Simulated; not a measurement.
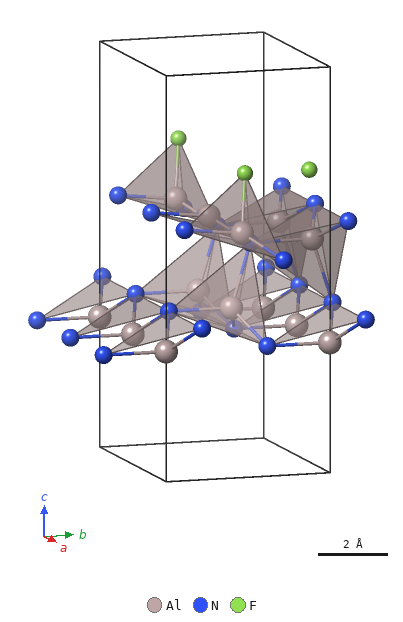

Fig. 1: The structure as given in the input (polyhedral view of the cell of the calculation, with the vacuum cut short, seen slightly off an axis; polyhedra are completed across the faces of the cell). An atom can appear more than once, as a periodic image.

Run report: Al4N4F, single-point calculation (part 1 of 2)

Al4N4F (slab, 18 atoms in the cell), computed with DFT PBE, scalar-relativistic, plane waves, PAW, PAW set soft_1, no spin polarisation.

The structure derives from an entry of the Crystallography Open Database. Figures and captions count atoms from 1; the log counts them from 0 in places.

Input
```yaml
crystal:
  lattice:
    - [6.2595366891, 0.0, 0.0]
    - [0.0, 5.0173032416, 0.0]
    - [0.0, 0.0, 21.5620320374]
  atoms:
    - { symbol: Al, position: [0.0, 0.998271495, 0.1855112725] }
    - { symbol: Al, position: [0.5, 0.998271495, 0.1855112725] }
    - { symbol: "N", position: [0.0, 0.616728505, 0.1855112725] }
    - { symbol: "N", position: [0.5, 0.616728505, 0.1855112725] }
    - { symbol: Al, position: [0.25, 0.498271495, 0.2274129957] }
    - { symbol: Al, position: [0.75, 0.498271495, 0.2274129957] }
    - { symbol: "N", position: [0.25, 0.116728505, 0.2274129957] }
    - { symbol: "N", position: [0.75, 0.116728505, 0.2274129957] }
    - { symbol: Al, position: [0.25, 0.9915197268, 0.3162275395] }
    - { symbol: Al, position: [0.75, 0.9915197268, 0.3162275395] }
    - { symbol: "N", position: [0.25, 0.6143669407, 0.3150883378] }
    - { symbol: "N", position: [0.75, 0.6143669407, 0.3150883378] }
    - { symbol: Al, position: [0.0, 0.4624332482, 0.3419612719] }
    - { symbol: Al, position: [0.5, 0.4624332482, 0.3419612719] }
    - { symbol: "N", position: [0.0, 0.1112303993, 0.3507105464] }
    - { symbol: "N", position: [0.5, 0.1112303993, 0.3507105464] }
    - { symbol: F, position: [0.875, -0.0763737241, 0.4174946045] }
    - { symbol: F, position: [0.875, 0.5303266991, 0.4174946045] }
basis:
  ecutwfc: 420
kpoints:
  mp_grid: { grid: [5, 6, 1] }
hamiltonian:
  xc: pbe
  pseudopotentials: { kind: paw, paw: { folder: soft_1 } }
scf:
  occupations: { method: gaussian, width: 0.05 }
output:
  forces: true
  eigenvalues: true
  write_density: true
  write_potential: true
  elf: true
  volumetric_format: npy
efield:
  axis: 3
  dipole_correction: true
  ramp_width: 0.04
```

Run on 1 thread of Arm Neoverse V1, 24 GiB of memory available, shared host.

Run as:
```bash
dft run input.yaml --threads 1 --pin off --max-ram 3072MiB --backend cpu --events-out ev --progress --plain --runs-dir out
```

Output
```
Engine: dft, aarch64-unknown-linux-gnu
Pseudopotentials: kind: paw
Pseudopotential: Al, paw, valence charge 3, recommended cutoff 420 eV (normal), [file]
Pseudopotential: N, paw, valence charge 5, recommended cutoff 420 eV (normal), [file]
Pseudopotential: F, paw, valence charge 7, recommended cutoff 420 eV (normal), [file]
Functional definition: PBE
  parameter kappa = 0.804
  parameter beta = 0.06672455060314922
  exchange = pbe_x(kappa = kappa, mu = beta*pi^2/3)
  correlation = pbe_c(beta = beta)
Crystal: 18 atoms, lattice volume = 677.177 Å³
Basis set: ecut = 420 eV, 13309 PW (Γ), exchange–correlation on 90×72×300 points (8 copies of the dense FFT grid, shifted against one another)
Bands: 57, of which v1, the nominal top of the filled ones, is band 39 counted from 1 (38 counted from 0)
Symmetry: 1 space group operations
Space group: P1 (ITA 1), of the structure as read, at distance tolerance 8.8e-5 Å
k-points: 16 of 30 (time reversal used)
Non-local potential: Al, projectors of the file, l = 0: 2, l = 1: 2, l = 2: 1
Non-local potential: N, projectors of the file, l = 0: 2, l = 1: 2, l = 2: 1
Non-local potential: F, projectors of the file, l = 0: 2, l = 1: 2, l = 2: 1
PAW form: soft (Blöchl's): semilocal exchange-correlation on the pseudo side does not see the compensation charge
PAW one-centre angular grid: Al, 110 points (default); XC on 64 Gauss nodes
PAW one-centre angular grid: N, 110 points (default); XC on 64 Gauss nodes
PAW one-centre angular grid: F, 110 points (default); XC on 64 Gauss nodes
Initial density: superposition of atomic densities (neutral atoms: chi_scale 0, normalization atom)
Initial wavefunctions: pseudopotential atomic-orbital guess
Functional: x = pbe(κ = 0.804, μ = 0.2195149727645171), c = pbe(β = 0.06672455060314922)
SCF iter   1: F=—  HF=-9021.629390 eV  |F-HF|=—  |Δ(HF+E_count)|=         —  Δρ=9.71e-2  dr2=8.00e1  ethr=3.10e-3  p=0.000 e·Å  D=7.65e-7 V/Å  ΔV_dip=-0.00 eV  dr2_dipole=2.71e-1  V_vac-E_F(+/−)=10.23/10.23 eV  ⟨swp⟩=8.2  Hψ=4701  notcnv=0  defer=139
efield: sawtooth ramp at fractional position 0.7815 (placed from the atoms, in the widest stretch of the axis that holds none; the zero of the levels goes with the place), width 0.0400; the density the first Hamiltonian is built on has a dipole p = 0.000 e·Å; the dipole correction subtracts the counter field D = 7.65e-7 V/Å, which shifts the + side's vacuum level by -0.00 eV against the − side's; the planar-averaged density in the ramp window peaks in size at 1.9e-6 e/Å³
preconditioner: auto → Resta (q_TF=auto, 1.903 Å⁻¹)  ε∞=1.8  [insulator: Δε(μ)=1.164 eV  Ē_g=13.506 eV  σ=0.050 eV  W_gap=1.00  n_scr=80 (ndim 8)  ℏωp=12.4 eV  f_vac=0.619  D(μ)=0.00/eV (n_scr^D=0)  ε∞_Penn≈1.8  vacuum switching on, ρ_ref=1.3e-2 e/Å³]
SCF iter   2: F=—  HF=-9002.525516 eV  |F-HF|=—  |Δ(HF+E_count)|=    1.91e1  Δρ=7.12e-2  dr2=3.68e1  ethr=3.10e-3  p=-0.461 e·Å  D=-1.23e-1 V/Å  ΔV_dip=2.65 eV  dr2_dipole=5.37e-1  V_vac-E_F(+/−)=7.34/4.68 eV  ⟨swp⟩=5.1  Hψ=2578  notcnv=0  defer=176
preconditioner: auto → LDOS  [insulator: Δε(μ)=0.056 eV  Ē_g=10.965 eV  σ=0.050 eV  W_gap=0.55  n_scr=80 (ndim 8)  ℏωp=12.3 eV  f_vac=0.633  D(μ)=3.84/eV (n_scr^D=8)  ε∞_Penn≈2.3  β→1.0]
SCF iter   3: F=—  HF=-9004.056943 eV  |F-HF|=—  |Δ(HF+E_count)|=    1.53e0  Δρ=9.31e-2  dr2=1.10e2  ethr=3.10e-3  p=-0.660 e·Å  D=-1.76e-1 V/Å  ΔV_dip=3.80 eV  dr2_dipole=2.10e1  V_vac-E_F(+/−)=6.92/3.12 eV  ⟨swp⟩=5.4  Hψ=2783  notcnv=0  defer=162  recentre
SCF iter   4: F=—  HF=-8999.536766 eV  |F-HF|=—  |Δ(HF+E_count)|=    4.52e0  Δρ=3.28e-2  dr2=7.27e0  ethr=3.10e-3  p=-0.290 e·Å  D=-7.75e-2 V/Å  ΔV_dip=1.67 eV  dr2_dipole=3.23e-1  V_vac-E_F(+/−)=7.00/5.33 eV  ⟨swp⟩=4.7  Hψ=2294  notcnv=0  defer=208
SCF iter   5: F=—  HF=-8998.563750 eV  |F-HF|=—  |Δ(HF+E_count)|=   9.73e-1  Δρ=2.00e-2  dr2=2.72e0  ethr=3.10e-3  p=-0.330 e·Å  D=-8.81e-2 V/Å  ΔV_dip=1.90 eV  dr2_dipole=1.24e-1  V_vac-E_F(+/−)=7.30/5.40 eV  ⟨swp⟩=3.9  Hψ=1552  notcnv=0  defer=195
SCF iter   6: F=—  HF=-8998.155955 eV  |F-HF|=—  |Δ(HF+E_count)|=   4.08e-1  Δρ=9.39e-3  dr2=5.84e-1  ethr=3.10e-3  p=-0.552 e·Å  D=-1.48e-1 V/Å  ΔV_dip=3.18 eV  dr2_dipole=2.22e-2  V_vac-E_F(+/−)=7.71/4.53 eV  ⟨swp⟩=4.6  Hψ=1459  notcnv=0  defer=195
SCF iter   7: F=—  HF=-8998.073926 eV  |F-HF|=—  |Δ(HF+E_count)|=   8.20e-2  Δρ=3.11e-3  dr2=1.12e-1  ethr=7.49e-4  p=-0.533 e·Å  D=-1.43e-1 V/Å  ΔV_dip=3.07 eV  dr2_dipole=1.47e-2  V_vac-E_F(+/−)=7.68/4.60 eV  ⟨swp⟩=4.2  Hψ=1561  notcnv=0  defer=170
SCF iter   8: F=—  HF=-8998.074341 eV  |F-HF|=—  |Δ(HF+E_count)|=   4.15e-4  Δρ=1.68e-3  dr2=5.30e-2  ethr=1.43e-4  p=-0.546 e·Å  D=-1.46e-1 V/Å  ΔV_dip=3.14 eV  dr2_dipole=1.51e-2  V_vac-E_F(+/−)=7.73/4.59 eV  ⟨swp⟩=4.8  Hψ=1561  notcnv=0  defer=166
SCF iter   9: F=—  HF=-8998.070718 eV  |F-HF|=—  |Δ(HF+E_count)|=   3.62e-3  Δρ=1.37e-3  dr2=2.51e-2  ethr=6.79e-5  p=-0.534 e·Å  D=-1.43e-1 V/Å  ΔV_dip=3.08 eV  dr2_dipole=7.51e-3  V_vac-E_F(+/−)=7.72/4.64 eV  ⟨swp⟩=3.1  Hψ=828  notcnv=0  defer=166
SCF iter  10: F=—  HF=-8998.068468 eV  |F-HF|=—  |Δ(HF+E_count)|=   2.25e-3  Δρ=9.51e-4  dr2=6.24e-3  ethr=3.22e-5  p=-0.505 e·Å  D=-1.35e-1 V/Å  ΔV_dip=2.91 eV  dr2_dipole=8.25e-5  V_vac-E_F(+/−)=7.66/4.75 eV  ⟨swp⟩=4.4  Hψ=1303  notcnv=0  defer=167
SCF iter  11: F=—  HF=-8998.068417 eV  |F-HF|=—  |Δ(HF+E_count)|=   5.10e-5  Δρ=1.97e-4  dr2=5.34e-4  ethr=8.00e-6  p=-0.505 e·Å  D=-1.35e-1 V/Å  ΔV_dip=2.91 eV  dr2_dipole=8.85e-5  V_vac-E_F(+/−)=7.67/4.76 eV  ⟨swp⟩=2.6  Hψ=1083  notcnv=0  defer=164
SCF iter  12: F=—  HF=-8998.068845 eV  |F-HF|=—  |Δ(HF+E_count)|=   4.28e-4  Δρ=9.27e-5  dr2=8.28e-5  ethr=6.85e-7  p=-0.503 e·Å  D=-1.34e-1 V/Å  ΔV_dip=2.90 eV  dr2_dipole=2.67e-6  V_vac-E_F(+/−)=7.66/4.76 eV  ⟨swp⟩=3.8  Hψ=1412  notcnv=0  defer=164
SCF iter  13: F=—  HF=-8998.069122 eV  |F-HF|=—  |Δ(HF+E_count)|=   2.78e-4  Δρ=4.35e-5  dr2=1.84e-5  ethr=1.06e-7  p=-0.502 e·Å  D=-1.34e-1 V/Å  ΔV_dip=2.89 eV  dr2_dipole=1.62e-6  V_vac-E_F(+/−)=7.66/4.77 eV  ⟨swp⟩=2.2  Hψ=1451  notcnv=0  defer=164
SCF iter  14: F=—  HF=-8998.069137 eV  |F-HF|=—  |Δ(HF+E_count)|=   1.45e-5  Δρ=1.51e-5  dr2=1.67e-6  ethr=2.36e-8  p=-0.502 e·Å  D=-1.34e-1 V/Å  ΔV_dip=2.89 eV  dr2_dipole=6.07e-9  V_vac-E_F(+/−)=7.66/4.77 eV  ⟨swp⟩=2.2  Hψ=1273  notcnv=0  defer=164
SCF iter  15: F=—  HF=-8998.069142 eV  |F-HF|=—  |Δ(HF+E_count)|=   5.23e-6  Δρ=7.59e-6  dr2=6.20e-7  ethr=2.14e-9  p=-0.502 e·Å  D=-1.34e-1 V/Å  ΔV_dip=2.89 eV  dr2_dipole=6.46e-8  V_vac-E_F(+/−)=7.66/4.77 eV  ⟨swp⟩=2.0  Hψ=1272  notcnv=0  defer=164
SCF iter  16: F=-8998.069143 eV  HF=-8998.069143 eV  |F-HF|=3.31e-7  |Δ(HF+E_count)|=   5.87e-7  Δρ=1.97e-6  dr2=2.24e-8  ethr=1.28e-10  p=-0.502 e·Å  D=-1.34e-1 V/Å  ΔV_dip=2.89 eV  dr2_dipole=2.65e-9  V_vac-E_F(+/−)=7.66/4.77 eV  ⟨swp⟩=34.2  Hψ=11571  notcnv=0
SCF 1 converged in 16 iterations: F = -8998.069143 eV  dr2 = 2.24e-8
  greatest PAW one-centre occupation: 0.942 electrons in one spin orbital (limit 2), on the F atom at site 16 (counted from 0), in its partial waves of l = 0
```

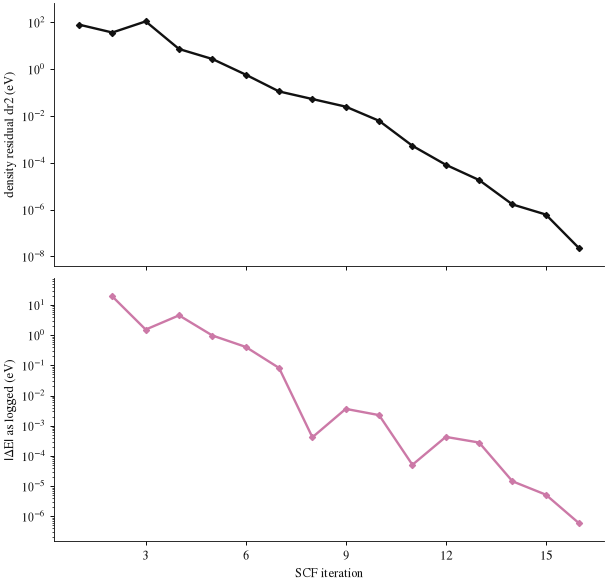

Fig. 2: Convergence of the self-consistent field: density residual dr2 and size of the energy change against the SCF iteration. The residual comes down, with one marked jump up, by a factor of about 3, at step 3.

```
WARN: The output density's exchange-correlation potential varies sharply where the density is thin. Do not read a vacuum level from v_tot or v_xc, or from such a field of the output density. On a cell that repeats whose density bears no net charge and no dipole along the vacuum's axis use v_es (v_loc + v_h of the components); under efield.dipole_correction with no amplitude use v_es + v_field, which holds any external_charges[].barrier, or the levels of the report's work_function block, which leave it out; under a non-zero efield.amplitude the vacuum is tilted and has no level; on a cell that repeats and bears such a dipole with no correction it is tilted too, and efield.dipole_correction with no amplitude gives each side of its ramp a level where efield: is served; in a cell that repeats whose density bears a net charge (total_charge, or a fill off its count) it is curved and has none; of a slab under crystal.periodic whose density bears no net charge use v_es, which has a level on each side, short of where the two are joined; of another it falls or rises all the way out and has none; of a slab beside external_charges read slab_vacuum_level instead, which it has where they leave it neutral. The grid or the basis barely resolves most such structure, and the values can differ between equally converged runs; as a rule a tighter scf.convergence.dr2_threshold does not remove it. Where the density itself ripples (under the LDA too) a higher basis.ecutwfc lessens it. The files hold the spikes' plane waves up to the density's cutoff. Files: v_tot_of_output_density and the like, and their columns of v_z.tsv (output.write_potential); v_xc_of_output_density and the like, and their columns of v_comp_z.tsv (output.write_potential_components). Measured: with its Gaussian average of σ = 0.25 Å subtracted twice, the exchange-correlation potential is over 0.1 eV at 23 of the grid points where the equally averaged density (valence and model cores) is under 1e-3 e/Å³, and 0.150 eV at the most among them, at an averaged density of 1.8e-7 e/Å³. The input density's (outcome.potential() and, of a run that writes arrays, v_tot and v_xc) is over 0.1 eV, so measured, at 1230 points of its own thin density, 0.188 eV at the most. See output.write_potential in the manual, Limitations
SCF converged after 16 iterations
Free energy (F): -8998.069143 eV
Harris-Foulkes:  -8998.069143 eV  (|F-HF|=3.31e-7)
Internal energy: -8998.068194 eV  (E = F + TS)
E sigma→0 (E₀):  -8998.068668 eV
Entropy (-TS):   -0.000949 eV (-0.053 meV/atom)
Fermi energy:    -2.555110 eV
Dipole field:    D = -0.134112 V/Å  (p = -0.501889 e·Å, saw-weighted, corrected)
Work function:   Φ+ = 7.6598 eV   Φ− = 4.7680 eV
Levels:          The Fermi level and band energies are counted from a zero that moves with the ramp; work functions are not
```

The PBE single point behind this (18 atoms in its input) took 2.4 min (wall time) on one thread of Arm Neoverse V1. The machine was shared, so the time is rough. The program was a development build.
